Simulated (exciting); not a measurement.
Two BSE runs for the Br K edge of AgBr, space group Fm-3m. Run A: exciting, all-electron LAPW+lo, PBE, exchange and screened direct term (singlet BSE), 5×5×5 shifted k points, 19 conduction bands, |G+q| up to 3 bohr⁻¹, full RPA screening with nempty = 41, Lorentzian half width 1.26 eV. Run B differs in one setting: k mesh, kernel cutoff, basis, band set, screening or width.

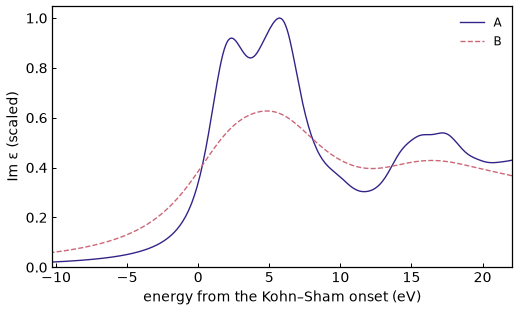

Energy from the Kohn–Sham onset, core level to the lowest empty state found on the meshes used; one zero for both, scaled to A's maximum.

The database entry behind the starting cell differs from later determinations by our own check (about 0.6 % short of the room-temperature cell), so it need not match the best structure at ambient conditions.

Question: Which is the likeliest?

The half width (eV) from 1.26 to 3.78. The spectrum differs from run A by 30 % r.m.s. The highest maximum lies at 4.8 eV (0.63), against 5.7 eV (1.00). Only the width of each line changes; the area stays. A table step wider than the lines misses their tops. Other settings could leave a like mark; this is the change that was made.

Wall times in the study that this comes from, which may hold more runs than are used here (exciting, PBE, LAPW, AgBr, 2 atoms), on shared hosts:

| run | k-mesh | empty bands | hardware | runs | wall time |
| --- | --- | --- | --- | --- | --- |
| SCF | 4×4×4 | – | 2 MPI ranks of Arm Neoverse V1 | 2 | 20 to 21 s each |
| core-level BSE | 5×5×5 | 19 | 2 MPI ranks of Arm Neoverse V1 | 1 | 32 min |
| core-level BSE, from stored matrix elements | 5×5×5 | 19 | 2 threads of Arm Neoverse V1 | 1 | 2 min |

Each time is that of one step. Some steps read the files of earlier runs, which need not all be listed here.

[Hosts, paths, dates, database ids (printed as entryN), source tags and the programs' standing remarks are cut or masked in the printed files.]
